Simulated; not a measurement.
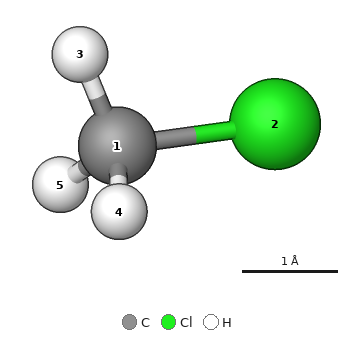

The structure (ball-and-stick view, seen at a tilt; atoms are numbered from 1 in the order of the input). Bond lengths as drawn: C–Cl 1.77 Å and C–H 1.09 Å.

# Single-point calculation of CH3Cl

CH3Cl, computed with RKS B3LYP-D4/def2-TZVPPD.

The geometry comes from this level: PBE0-D4/def2-TZVP.

Input file
```yaml
crystal:
  periodic: [false, false, false]
  atoms:
    - {symbol: C, position_ang: [-0.253631, 0.006816, 1.171364]}
    - {symbol: Cl, position_ang: [1.457003, 0.182299, 0.740020]}
    - {symbol: H, position_ang: [-0.830061, -0.128644, 0.259211]}
    - {symbol: H, position_ang: [-0.575352, 0.906587, 1.690546]}
    - {symbol: H, position_ang: [-0.361888, -0.860732, 1.818111]}
basis:
  gaussian: {orbitals: "def2-TZVPPD.json"}
hamiltonian: {xc: {name: B3LYP}, dispersion: d4}
```

Hardware: 4 threads of Arm Neoverse V1, 23 GiB of memory available, shared host.

Command:
```bash
dft run in.yaml --threads 4 --pin off --events-out ev --progress --plain --max-ram 9574MiB
```

Output
```
Functional definition: B3LYP
  name "B3LYP"
  cite "Stephens, Devlin, Chabalowski & Frisch, J. Phys. Chem. 98, 11623 (1994) doi:10.1021/j100096a001"
  cite "Becke, Phys. Rev. A 38, 3098 (1988) doi:10.1103/PhysRevA.38.3098"
  cite "Lee, Yang & Parr, Phys. Rev. B 37, 785 (1988) doi:10.1103/PhysRevB.37.785"
  cite "Vosko, Wilk & Nusair, Can. J. Phys. 58, 1200 (1980) doi:10.1139/p80-159"
  parameter a0 = 0.2
  parameter ax = 0.72
  parameter ac = 0.81
  exchange = (1 - a0 - ax)*slater_x + ax*b88_x + a0*exact_x
  correlation = (1 - ac)*vwn_rpa_c + ac*lyp_c
685 factors; their error is unknown
mean field evaluation 1: about -13606.3644 eV, gradient 4.0e1 eV
mean field evaluation 2: about -13603.8963 eV, gradient 4.9e1 eV
mean field evaluation 4: about -13610.0265 eV, gradient 1.2e0 eV
mean field evaluation 8: about -13610.0435 eV, gradient 4.0e-1 eV
mean field evaluation 16: about -13610.0437 eV, gradient 5.7e-5 eV
mean field -13610.04369576 eV, -500.1598806004 hartree, gradient 5.7e-5 eV, S^2 0.000000; 0 other end points of the search recorded, 0 dependent functions left out
reference -13610.04392335 eV, -500.1598889642 hartree; 13, 13 occupied and 126, 126 virtual orbitals, 685 factors
Total energy: -13610.12574389 eV, -500.1628958133 hartree
```

Key numbers

```csv
quantity,value
outcome,converged
total energy,−13610.1257 eV
mean-field energy,−13610.0439 eV
dispersion energy,−0.0818 eV
SCF solution under orbital rotations,stable
wall time,1.5 s (CPU time 3.5 s)
peak memory,0.43 GiB
```
